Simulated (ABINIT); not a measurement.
# BiTeI (P3m1): a self-consistent loop beyond G0W0, cycle by cycle, part 3 of 3

Wanted: G0W0 and self-consistent gaps of BiTeI (P3m1), with the cost of the cycles.

ABINIT 10.8.3; LDA and many-body steps on it, plane waves. Known limits of the many-body steps: not at the basis limit; no spin-orbit coupling; coarse k mesh.

So far. Step 11 (QSGW, cycle 3): Against the cycle before, the gap moves by +0.005 eV.

### Step 14. QSGW, cycle 4

This step: QSGW on LDA, plane waves, norm-conserving pseudopotentials.

File run.abi:

```
acell 3*1.0 Angstrom
rprim 
  4.339000001720 -0.000000000399 0.000000000000
  -2.169500000514 3.757684228710 0.000000000000
  0.000000000000 0.000000000000 6.854000000000
ntypat 3
znucl 83 52 53
natom 3
typat 1 2 3
xred 
  -0.000000000000 -0.000000000000 0.921045105949
  0.666666666667 0.333333333333 0.674954292903
  0.333333333333 0.666666666667 0.223300591148
pp_dirpath "pseudos"
pseudos "Bi.upf, Te.upf, I.upf"
ecut 39
ngkpt 3 3 2
nshiftk 1
shiftk 0 0 0
kptopt 1
chksymbreak 0
istwfk *1
occopt 1
irdwfk 1
optdriver 4
nband 116
gwcalctyp 28
ecutsigx 39
symsigma 0
nkptgw 6
kptgw 
  0.0000000000 0.0000000000 0.0000000000
  0.3333333333 0.0000000000 0.0000000000
  0.3333333333 0.3333333333 0.0000000000
  0.0000000000 0.0000000000 0.5000000000
  0.3333333333 0.0000000000 0.5000000000
  0.3333333333 0.3333333333 0.5000000000
bdgw 
  24 38
  24 38
  24 38
  24 38
  24 38
  24 38
ecuteps 4
irdscr 1
ppmodel 1
irdqps 1
rhoqpmix 0.3
indata_prefix "in"
outdata_prefix "out"
tmpdata_prefix "tmp"
```

Run with:

```
OMP_NUM_THREADS=1 mpirun -n 8 abinit run.abi > log
```

Numbers of over 12 decimals in the logs are rounded to 6 here.

The program printed:

```text
.Version 10.8.3 of ABINIT. v10.8.2 released Aug 2026.

 Symmetries : space group P3 m 1 (#156); Bravais hP (primitive hexag.)
[... echo of the input left out ...]
== DATASET  1 ==================================================================
-   mpi_nproc: 8, omp_nthreads: 1 (-1 if OMP is not activated)

--- !DatasetInfo
iteration_state: {dtset: 1, }
dimensions: {natom: 3, nkpt: 6, mband: 116, nsppol: 1, nspinor: 1, nspden: 1, mpw: 8832, }
cutoff_energies: {ecut:  39.0, pawecutdg:  -1.0, }
[...]
.  kptgw no:  4; Maximum DeltaE = (   0.019   0.000) for band index:  2
.  kptgw no:  5; Maximum DeltaE = (  -0.027  -0.000) for band index:  5
.  kptgw no:  6; Maximum DeltaE = (   0.002   0.000) for band index:  2

== END DATASET(S) ==============================================================
================================================================================

 -outvars: echo values of variables after computation  --------
           etotal      0.0000000000E+00
            nband         116
             nkpt           6
          spgroup         156
 [... the other variables as echoed above ...]

 Calculation completed.
```

The job ended after 2.3 min (8 MPI ranks of Arm Neoverse N1, shared host; peak memory 3.3 GiB).

This step gave:

```
quasiparticle gap on the mesh                         : 1.832 eV
gap of the density functional on the mesh             : 1.113 eV
k of the valence top                                  : 0, 0, 0.5
k of the conduction bottom                            : 0, 0, 0.5
least direct quasiparticle gap on the computed points : 1.832 eV
```

Against the cycle before, the gap moves by −0.030 eV.

### Step 15. Screening, 3×3×2 mesh, 116 bands, screening to 108.8 eV

This step: RPA screening on LDA, plane waves, norm-conserving pseudopotentials.

File run.abi:

```
acell 3*1.0 Angstrom
rprim 
  4.339000001720 -0.000000000399 0.000000000000
  -2.169500000514 3.757684228710 0.000000000000
  0.000000000000 0.000000000000 6.854000000000
ntypat 3
znucl 83 52 53
natom 3
typat 1 2 3
xred 
  -0.000000000000 -0.000000000000 0.921045105949
  0.666666666667 0.333333333333 0.674954292903
  0.333333333333 0.666666666667 0.223300591148
pp_dirpath "pseudos"
pseudos "Bi.upf, Te.upf, I.upf"
ecut 39
ngkpt 3 3 2
nshiftk 1
shiftk 0 0 0
kptopt 1
chksymbreak 0
istwfk *1
occopt 1
irdwfk 1
optdriver 3
nband 116
ecuteps 4
inclvkb 2
awtr 1
symchi 1
gwcalctyp 28
mbpt_sciss 0.796 eV
nqptdm 1
qptdm 
  0 0 0
indata_prefix "in"
outdata_prefix "out"
tmpdata_prefix "tmp"
```

The program printed:

```text
.Version 10.8.3 of ABINIT. v10.8.2 released Aug 2026.

 Symmetries : space group P3 m 1 (#156); Bravais hP (primitive hexag.)
[... echo of the input left out ...]
== DATASET  1 ==================================================================
-   mpi_nproc: 8, omp_nthreads: 1 (-1 if OMP is not activated)

--- !DatasetInfo
iteration_state: {dtset: 1, }
dimensions: {natom: 3, nkpt: 6, mband: 116, nsppol: 1, nspinor: 1, nspden: 1, mpw: 8832, }
cutoff_energies: {ecut:  39.0, pawecutdg:  -1.0, }
[...]
[... chi0 elements left out ...]
 For q-point:  0.000010 0.000020 0.000030
  dielectric constant =  12.3967
  dielectric constant without local fields =  14.6876

  Average fulfillment of the sum rule on Im[epsilon] for q-point    1 :     51.33  [%]
[... wings left out ...]
== END DATASET(S) ==============================================================
================================================================================

 -outvars: echo values of variables after computation  --------
           etotal      0.0000000000E+00
            nband         116
             nkpt           6
          spgroup         156
 [... the other variables as echoed above ...]

 Calculation completed.
```

The job ended after 25 s (8 MPI ranks; peak memory 2.1 GiB).

This step gave:

```
ε∞ with local fields, on this mesh, along the program's q direction : 12.40
the same without local fields                                       : 14.69
plasma frequency                                                    : 28.10 eV
plane waves in the screening matrix                                 : 299
```

This screening uses the functional's bands under a rigid shift, the mean opening of the cycle before.

### Step 16. Screening, 3×3×2 mesh, 116 bands, screening to 108.8 eV

This step: RPA screening on LDA from quasiparticle energies and orbitals, plane waves, norm-conserving pseudopotentials.

Changes to run.abi since step 15:

```diff
@@ -30,7 +30,11 @@
 symchi 1
+irdqps 1
 gwcalctyp 28
-mbpt_sciss 0.796 eV
-nqptdm 1
+nqptdm 5
 qptdm 
-  0 0 0
+  0.3333333333 0.0000000000 0.0000000000
+  0.3333333333 0.3333333333 0.0000000000
+  0.0000000000 0.0000000000 0.5000000000
+  0.3333333333 0.0000000000 0.5000000000
+  0.3333333333 0.3333333333 0.5000000000
 indata_prefix "in"
```

File mrgscr.stdin:

```
2
merged
q0_SCR
out_SCR
1
```

Run with:

```
OMP_NUM_THREADS=1 mpirun -n 8 abinit run.abi > log; mrgscr < mrgscr.stdin
```

The program printed:

```text
.Version 10.8.3 of ABINIT. v10.8.2 released Aug 2026.

 Symmetries : space group P3 m 1 (#156); Bravais hP (primitive hexag.)
[... echo of the input left out ...]
== DATASET  1 ==================================================================
-   mpi_nproc: 8, omp_nthreads: 1 (-1 if OMP is not activated)

--- !DatasetInfo
iteration_state: {dtset: 1, }
dimensions: {natom: 3, nkpt: 6, mband: 116, nsppol: 1, nspinor: 1, nspden: 1, mpw: 8832, }
cutoff_energies: {ecut:  39.0, pawecutdg:  -1.0, }
[...]
q-point number  1        q = ( 0.333333, 0.000000, 0.000000) [r.l.u.]
--------------------------------------------------------------------------------
[... chi0 elements left out ...]
  Average fulfillment of the sum rule on Im[epsilon] for q-point    2 :     56.26  [%]

--------------------------------------------------------------------------------
  q-point number  2        q = ( 0.333333, 0.333333, 0.000000) [r.l.u.]
--------------------------------------------------------------------------------
[... chi0 elements left out ...]
  Average fulfillment of the sum rule on Im[epsilon] for q-point    3 :     53.00  [%]

 [... 3 further q-points ...]
```

It took 43 s on 8 MPI ranks; peak memory 2 GiB; 5.7 min of CPU time.

This step gave:

```yaml
plasma_frequency: 28.10 eV
plane_waves_in_the_screening_matrix: 299
```

This screening reads the quasiparticle levels of the cycle before.

### Step 17. QSGW, cycle 5

This step: QSGW on LDA, plane waves, norm-conserving pseudopotentials.

Changes to run.abi since step 16:

```diff
@@ -24,12 +24,10 @@
 irdwfk 1
-optdriver 3
+optdriver 4
 nband 116
-ecuteps 4
-inclvkb 2
-awtr 1
-symchi 1
-irdqps 1
 gwcalctyp 28
-nqptdm 5
-qptdm 
+ecutsigx 39
+symsigma 0
+nkptgw 6
+kptgw 
+  0.0000000000 0.0000000000 0.0000000000
   0.3333333333 0.0000000000 0.0000000000
@@ -39,2 +37,14 @@
   0.3333333333 0.3333333333 0.5000000000
+bdgw 
+  24 38
+  24 38
+  24 38
+  24 38
+  24 38
+  24 38
+ecuteps 4
+irdscr 1
+ppmodel 1
+irdqps 1
+rhoqpmix 0.3
 indata_prefix "in"
```

Run with:

```
OMP_NUM_THREADS=1 mpirun -n 8 abinit run.abi > log
```

The program printed:

```text
.Version 10.8.3 of ABINIT. v10.8.2 released Aug 2026.

 Symmetries : space group P3 m 1 (#156); Bravais hP (primitive hexag.)
[... echo of the input left out ...]
== DATASET  1 ==================================================================
-   mpi_nproc: 8, omp_nthreads: 1 (-1 if OMP is not activated)

--- !DatasetInfo
iteration_state: {dtset: 1, }
dimensions: {natom: 3, nkpt: 6, mband: 116, nsppol: 1, nspinor: 1, nspden: 1, mpw: 8832, }
cutoff_energies: {ecut:  39.0, pawecutdg:  -1.0, }
[...]
.  kptgw no:  4; Maximum DeltaE = (   0.016   0.000) for band index:  1
.  kptgw no:  5; Maximum DeltaE = (   0.011   0.000) for band index:  1
.  kptgw no:  6; Maximum DeltaE = (  -0.010   0.000) for band index:  3

== END DATASET(S) ==============================================================
================================================================================

 -outvars: echo values of variables after computation  --------
           etotal      0.0000000000E+00
            nband         116
             nkpt           6
          spgroup         156
 [... the other variables as echoed above ...]

 Calculation completed.
```

Elapsed: 2.2 min, on 8 MPI ranks; peak memory 3.3 GiB; 18 min of CPU time.

This step gave:

* quasiparticle gap on the mesh: 1.810 eV
* gap of the density functional on the mesh: 1.113 eV
* k of the valence top: 0, 0, 0.5
* k of the conduction bottom: 0, 0, 0.5
* least direct quasiparticle gap on the computed points: 1.810 eV

Against the cycle before, the gap moves by −0.022 eV.

### Step 18. Screening, 3×3×2 mesh, 116 bands, screening to 108.8 eV

This step: RPA screening on LDA, plane waves, norm-conserving pseudopotentials.

File run.abi:

```
acell 3*1.0 Angstrom
rprim 
  4.339000001720 -0.000000000399 0.000000000000
  -2.169500000514 3.757684228710 0.000000000000
  0.000000000000 0.000000000000 6.854000000000
ntypat 3
znucl 83 52 53
natom 3
typat 1 2 3
xred 
  -0.000000000000 -0.000000000000 0.921045105949
  0.666666666667 0.333333333333 0.674954292903
  0.333333333333 0.666666666667 0.223300591148
pp_dirpath "pseudos"
pseudos "Bi.upf, Te.upf, I.upf"
ecut 39
ngkpt 3 3 2
nshiftk 1
shiftk 0 0 0
kptopt 1
chksymbreak 0
istwfk *1
occopt 1
irdwfk 1
optdriver 3
nband 116
ecuteps 4
inclvkb 2
awtr 1
symchi 1
gwcalctyp 28
mbpt_sciss 0.782 eV
nqptdm 1
qptdm 
  0 0 0
indata_prefix "in"
outdata_prefix "out"
tmpdata_prefix "tmp"
```

The program printed:

```text
.Version 10.8.3 of ABINIT. v10.8.2 released Aug 2026.

 Symmetries : space group P3 m 1 (#156); Bravais hP (primitive hexag.)
[... echo of the input left out ...]
== DATASET  1 ==================================================================
-   mpi_nproc: 8, omp_nthreads: 1 (-1 if OMP is not activated)

--- !DatasetInfo
iteration_state: {dtset: 1, }
dimensions: {natom: 3, nkpt: 6, mband: 116, nsppol: 1, nspinor: 1, nspden: 1, mpw: 8832, }
cutoff_energies: {ecut:  39.0, pawecutdg:  -1.0, }
[...]
[... chi0 elements left out ...]
 For q-point:  0.000010 0.000020 0.000030
  dielectric constant =  12.4396
  dielectric constant without local fields =  14.7426

  Average fulfillment of the sum rule on Im[epsilon] for q-point    1 :     51.30  [%]
[... wings left out ...]
== END DATASET(S) ==============================================================
================================================================================

 -outvars: echo values of variables after computation  --------
           etotal      0.0000000000E+00
            nband         116
             nkpt           6
          spgroup         156
 [... the other variables as echoed above ...]

 Calculation completed.
```

Run time: 24 s. Hardware: 8 MPI ranks; peak memory 2.1 GiB.

Numbers from this step:

| Item | Value |
| --- | --- |
| ε∞ with local fields, on this mesh, along the program's q direction | 12.44 |
| the same without local fields | 14.74 |
| plasma frequency | 28.10 eV |
| plane waves in the screening matrix | 299 |

This screening uses the functional's bands under a rigid shift, the mean opening of the cycle before.

### Step 19. Screening, 3×3×2 mesh, 116 bands, screening to 108.8 eV

This step: RPA screening on LDA from quasiparticle energies and orbitals, plane waves, norm-conserving pseudopotentials.

Changes to run.abi since step 18:

```diff
@@ -30,7 +30,11 @@
 symchi 1
+irdqps 1
 gwcalctyp 28
-mbpt_sciss 0.782 eV
-nqptdm 1
+nqptdm 5
 qptdm 
-  0 0 0
+  0.3333333333 0.0000000000 0.0000000000
+  0.3333333333 0.3333333333 0.0000000000
+  0.0000000000 0.0000000000 0.5000000000
+  0.3333333333 0.0000000000 0.5000000000
+  0.3333333333 0.3333333333 0.5000000000
 indata_prefix "in"
```

mrgscr.stdin is that of step 16.

Run with:

```
OMP_NUM_THREADS=1 mpirun -n 8 abinit run.abi > log; mrgscr < mrgscr.stdin
```

The program printed:

```text
.Version 10.8.3 of ABINIT. v10.8.2 released Aug 2026.

 Symmetries : space group P3 m 1 (#156); Bravais hP (primitive hexag.)
[... echo of the input left out ...]
== DATASET  1 ==================================================================
-   mpi_nproc: 8, omp_nthreads: 1 (-1 if OMP is not activated)

--- !DatasetInfo
iteration_state: {dtset: 1, }
dimensions: {natom: 3, nkpt: 6, mband: 116, nsppol: 1, nspinor: 1, nspden: 1, mpw: 8832, }
cutoff_energies: {ecut:  39.0, pawecutdg:  -1.0, }
[...]
q-point number  1        q = ( 0.333333, 0.000000, 0.000000) [r.l.u.]
--------------------------------------------------------------------------------
[... chi0 elements left out ...]
  Average fulfillment of the sum rule on Im[epsilon] for q-point    2 :     56.23  [%]

--------------------------------------------------------------------------------
  q-point number  2        q = ( 0.333333, 0.333333, 0.000000) [r.l.u.]
--------------------------------------------------------------------------------
[... chi0 elements left out ...]
  Average fulfillment of the sum rule on Im[epsilon] for q-point    3 :     52.97  [%]

 [... 3 further q-points ...]
```

Elapsed: 42 s, on 8 MPI ranks; peak memory 2 GiB.

This step gave:

```
plasma frequency                    : 28.10 eV
plane waves in the screening matrix : 299
```

This screening reads the quasiparticle levels of the cycle before.

### Step 20. QSGW, cycle 6

This step: QSGW on LDA, plane waves, norm-conserving pseudopotentials.

Changes to run.abi since step 19:

```diff
@@ -24,12 +24,10 @@
 irdwfk 1
-optdriver 3
+optdriver 4
 nband 116
-ecuteps 4
-inclvkb 2
-awtr 1
-symchi 1
-irdqps 1
 gwcalctyp 28
-nqptdm 5
-qptdm 
+ecutsigx 39
+symsigma 0
+nkptgw 6
+kptgw 
+  0.0000000000 0.0000000000 0.0000000000
   0.3333333333 0.0000000000 0.0000000000
@@ -39,2 +37,14 @@
   0.3333333333 0.3333333333 0.5000000000
+bdgw 
+  24 38
+  24 38
+  24 38
+  24 38
+  24 38
+  24 38
+ecuteps 4
+irdscr 1
+ppmodel 1
+irdqps 1
+rhoqpmix 0.3
 indata_prefix "in"
```

Run with:

```
OMP_NUM_THREADS=1 mpirun -n 8 abinit run.abi > log
```

The program printed:

```text
.Version 10.8.3 of ABINIT. v10.8.2 released Aug 2026.

 Symmetries : space group P3 m 1 (#156); Bravais hP (primitive hexag.)
[... echo of the input left out ...]
== DATASET  1 ==================================================================
-   mpi_nproc: 8, omp_nthreads: 1 (-1 if OMP is not activated)

--- !DatasetInfo
iteration_state: {dtset: 1, }
dimensions: {natom: 3, nkpt: 6, mband: 116, nsppol: 1, nspinor: 1, nspden: 1, mpw: 8832, }
cutoff_energies: {ecut:  39.0, pawecutdg:  -1.0, }
[...]
.  kptgw no:  4; Maximum DeltaE = (   0.004  -0.000) for band index:  2
.  kptgw no:  5; Maximum DeltaE = (  -0.001   0.000) for band index:  2
.  kptgw no:  6; Maximum DeltaE = (   0.005  -0.000) for band index:  2

== END DATASET(S) ==============================================================
================================================================================

 -outvars: echo values of variables after computation  --------
           etotal      0.0000000000E+00
            nband         116
             nkpt           6
          spgroup         156
 [... the other variables as echoed above ...]

 Calculation completed.
```

The job ended after 2.3 min (8 MPI ranks; peak memory 3.3 GiB; 18 min of CPU time).

This step gave:

| Item | Value |
| --- | --- |
| quasiparticle gap on the mesh | 1.804 eV |
| gap of the density functional on the mesh | 1.113 eV |
| k of the valence top | 0, 0, 0.5 |
| k of the conduction bottom | 0, 0, 0.5 |
| least direct quasiparticle gap on the computed points | 1.804 eV |

Against the cycle before, the gap moves by −0.006 eV.

### Step 21. The runs together

Times are wall times on 8 MPI ranks of Arm Neoverse N1, shared host, good to a factor of about two. A run's time includes the screening step that it read.

```csv
run,mesh,bands,screening cutoff (eV),DFT gap (eV),gap on the mesh (eV),direct (eV),ε∞ used,time
G0W0,3×3×2,116,108.8,1.113,1.587,1.587,15.63,91 s
"QSGW, cycle 1",3×3×2,116,108.8,1.113,1.740,1.740,15.63,3.9 min
"QSGW, cycle 2",3×3×2,116,108.8,1.113,1.857,1.857,12.39,3.8 min
"QSGW, cycle 3",3×3×2,116,108.8,1.113,1.862,1.862,12.19,3 min
"QSGW, cycle 4",3×3×2,116,108.8,1.113,1.832,1.832,12.28,3.5 min
"QSGW, cycle 5",3×3×2,116,108.8,1.113,1.810,1.810,12.40,3.3 min
"QSGW, cycle 6",3×3×2,116,108.8,1.113,1.804,1.804,12.44,3.4 min
```

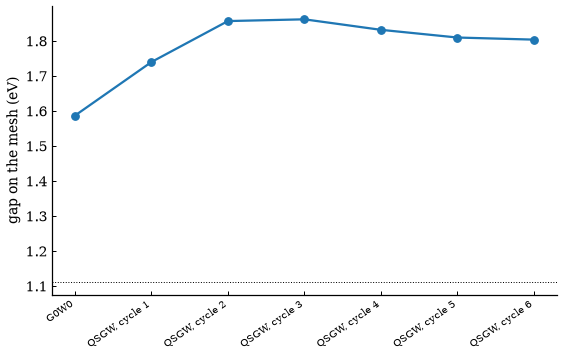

The gap through the cycles; the dotted line is the starting gap.

### Step 22. Summary of results

```json
{
 "G0W0": "1.587 eV",
 "QSGW, cycle 1": "1.740 eV",
 "QSGW, cycle 2": "1.857 eV",
 "QSGW, cycle 3": "1.862 eV",
 "QSGW, cycle 4": "1.832 eV",
 "QSGW, cycle 5": "1.810 eV",
 "QSGW, cycle 6": "1.804 eV",
 "known limits": "not at the basis limit; no spin-orbit coupling; coarse k mesh"
}
```

In words: Only the bands that the input lists are updated; the others, empty or deep, keep the functional's energies or take a rigid shift. QSGW ends at 1.80 eV, +0.22 eV from G0W0, after 6 cycles that took 20 min beside the first screening; the last moved the gap by 0.006 eV. Against experiment, by QSGW, cycle 6: the gap of 1.80 eV lies +1.42 eV from the measured 0.38 eV (optical, 2012). An exciton line or allowed optical edge lies below the quasiparticle gap by the binding energy; a forbidden edge can push the onset above it. These are gaps on the mesh, at modest bands and cutoff. The calculation has static nuclei and no excitons; a measured gap holds zero-point and thermal motion, which mostly lowers it. Bands and cutoff are finite, so the gap is not at the basis limit. The miss can reach some tenths of an eV and take either sign; the mesh is an error of its own. The 3×3×2 mesh is coarse for this cell, which bears on the long-range parts of exchange and screening. Where an edge is built on 6p states of lead, bismuth or thallium, scalar-relativistic gaps usually stand too wide, by a few tenths to over one eV. In the updated screening the q = 0 part is built from Kohn-Sham bands under a rigid shift, the other q from the quasiparticle levels. The many-body steps are scalar-relativistic: spin-orbit coupling is not in them.

[Paths, hosts, dates, memory and timing lines, banners, echoed tables and standing remarks are left out of the program output.]

[Logs are printed without paths, hosts, clocks, repeated set-up lines and the standing remarks that a program may print on its own settings, such as how far it seeks lower states.]

[Runs of the session that timed out or met a known fault of the program may be left out.]

[Hosts, paths, dates, database ids (printed as entryN), source tags and the programs' standing remarks are cut or masked in the printed files.]

[G0W0 gaps are taken among the corrected bands and points alone; a level outside them can change the order at an edge.]

[Where the unnamed code stands beside ABINIT at settings called matched, ABINIT's density can come from a denser mesh and the files from another edition; pairs whose starting gaps differed by over 0.03 eV were left out, so agreement reads better than it is.]
